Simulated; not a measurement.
# Ba₂LaTaO₆: a superstructure and its bands

Ba₂LaTaO₆ in the monoclinic space group P2₁/c, with a = 6.150 Å, b = 6.092 Å, c = 10.536 Å and β = 125.2°. Its primitive cell is twice as large as that of a simpler lattice with ten atoms a cell, if the small shifts of its atoms are ignored. The map shows how much of each wave vector k of the small cell the states hold. For this picture levels are drawn 200 meV wide (full width at half height); dark means much weight. Calculated with the LDA+U functional (a plane-wave cutoff of 420 eV and 6 × 4 × 4 k-points). Zero is the highest filled state on the path. Labels are those of the small cell's zone, taken as ideal.

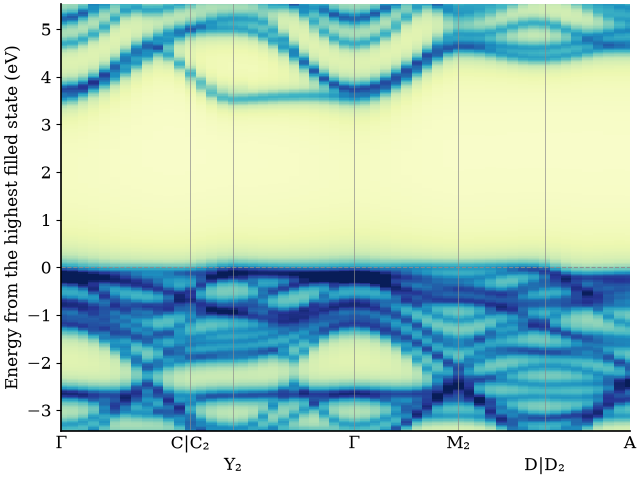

Levels that hold at least 0.8 of a state, those at one energy counted together, carry 78 % of the filled weight down to −3.4 eV, fragments under one half 10 %. The small cell's filled bands are therefore still easy to follow. The gap on this path is 3.52 eV.

Gaps from this functional are too small as a rule. At this cell the functional itself gives a pressure of −4 GPa. Spin–orbit coupling is left out; with Ta it would split and shift some states. The structure is taken as given: this run doesn't tell whether it is the form that the compound takes at room conditions.

Cost of the run (SCF, states at listed k-points, bands and DOS, LDA+U, Ba2LaTaO6, 20 atoms, k-mesh 6×4×4, cutoff 420 eV, dense mesh 8×6×4): 85 s of wall time on 4 threads of Intel Xeon Platinum 8488C (Sapphire Rapids), shared host.
